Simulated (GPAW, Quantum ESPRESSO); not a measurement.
Consider Bi2O3 (P-3m1).

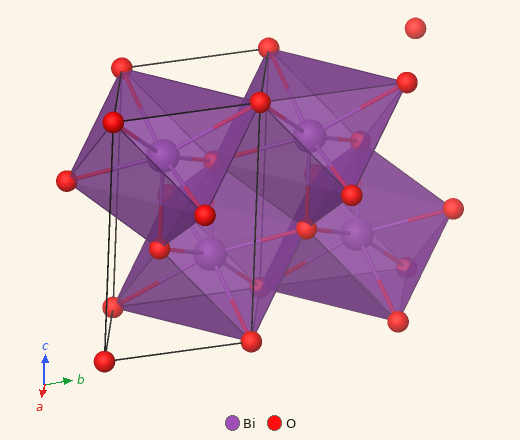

The structure (bismuth purple, oxygen red). Bonds to atoms that aren't drawn are left out. 1×2×1 cells are drawn. Some periodic images of atoms are drawn too.

```xyz
5
Lattice="3.8535 0.0000 0.0000 -1.9268 3.3372 0.0000 0.0000 0.0000 5.9273" Properties=species:S:1:pos:R:3 pbc="T T T"
Bi    0.0000    2.2248    1.4434
Bi    1.9268    1.1124    4.4839
O     0.0000    0.0000    0.0000
O     0.0000    2.2248    3.7432
O     1.9268    1.1124    2.1841
```

Absorber: atom 3, with 6 Bi at 2.65 Å (octahedral, site symmetry -3m). Method: Quantum ESPRESSO XSpectra, LDA, full core hole (charged cell), 15-atom cell with 6.7 Å between holes, 4×4×4 k points, dipole transitions, Lorentzian half width 0.3 eV up to 4 eV, rising linearly to 2.5 eV at 25 eV (counted from xe0, 0.7 eV below the zero used here), without spin-orbit coupling.

Question: Where do the maxima of the O K edge fall?

Main maxima up to 24 eV above the zero (height): 3.0 eV (3.17) and 14.0 eV (1.17). A K edge sees empty p states on the absorber. The total-energy difference plus the lowest empty eigenvalue puts the zero at 532.61 eV. One term is added: -8.83 eV, since the hole is spin-paired here and a spin-polarised one costs that much less in the free atom (computed apart). The photon energy is then 523.78 eV. The functional and the charged cell's background leave an error in such absolute values: in the free atom LDA prices this hole 4.1 eV below PBE (computed apart), and PBE is itself good to a few eV.

The O K spectrum (energy from the lowest empty level; intensity scaled to a mean of 1 over the first 20 eV; the points at xe0, where the cut of filled states can leave a spike, are interpolated; polarised curves are means over the symmetry-equivalent atoms):

```csv
E (eV),isotropic,ε ⊥ c,ε ∥ c
-2.0,0.05,0.05,0.05
-0.5,0.12,0.11,0.12
1.0,0.94,0.86,1.09
2.5,2.46,2.74,1.89
4.0,2.00,1.70,2.61
5.5,0.54,0.49,0.62
7.0,0.35,0.30,0.43
8.5,0.35,0.31,0.44
10.0,0.55,0.49,0.66
11.5,0.86,0.78,1.02
13.0,1.12,1.10,1.15
14.5,1.16,1.30,0.87
16.0,1.01,1.15,0.72
17.5,0.90,0.97,0.75
19.0,0.88,0.86,0.91
20.5,0.89,0.86,0.96
22.0,0.87,0.85,0.92
23.5,0.87,0.83,0.95
25.0,0.86,0.81,0.96
26.5,0.75,0.73,0.81
28.0,0.67,0.67,0.68
29.5,0.65,0.65,0.66
31.0,0.65,0.64,0.67
```

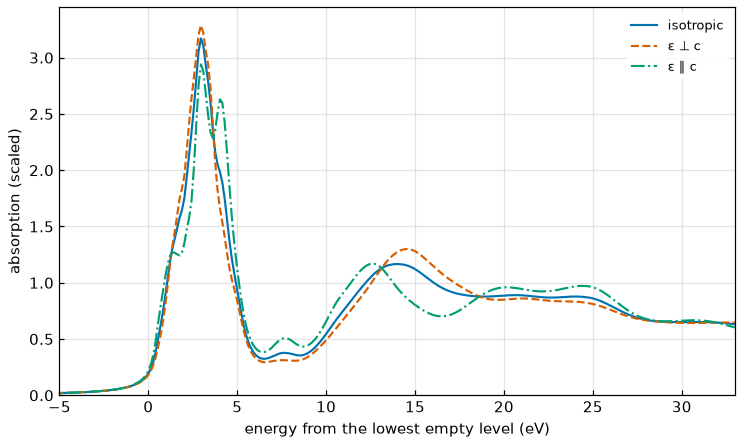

The O K edge.

The crystal has 2 inequivalent O sites and not all are shown here, while a measurement adds them all. The structure is a computed Materials Project entry and may be a hypothetical form.

Wall times of the underlying runs (LDA, Bi2O3, cutoff 50 Ry), on shared hosts:

| program | run | atoms | k-mesh | core hole | hardware | wall time |
| --- | --- | --- | --- | --- | --- | --- |
| Quantum ESPRESSO's pw.x | SCF | 5 | 8×8×5 | – | 4 MPI ranks of Arm Neoverse V2 | 25 s |
| Quantum ESPRESSO's pw.x | SCF | 15 | 4×4×4 | FCH | 4 MPI ranks of Arm Neoverse V2 | 2 min |
| Quantum ESPRESSO's xspectra.x | a stored spectrum broadened anew | 15 | 4×4×4 | FCH | 1 thread of Arm Neoverse V2 | 2.2 s |

Each time is that of one step. Some steps read the files of earlier runs, which need not all be listed here.

[Banner, clock and machine lines of the logs are left out without a mark of their own.]

[Logs are printed without paths, hosts, clocks, repeated set-up lines and the standing remarks that a program may print on its own settings, such as how far it seeks lower states.]

[Hosts, paths, dates, database ids (printed as entryN), source tags and the programs' standing remarks are cut or masked in the printed files.]

[Lists of maxima count a maximum above −3 eV only where it reaches 4 % of the highest in the window and stands out from its surroundings by 2 % of it (1.5 % where it reaches 55 %); shoulders and weaker maxima are passed over, and of the rest the first, up to two pre-edge ones and the few strongest are named.]

[This study's Quantum ESPRESSO runs used version 7.5.]
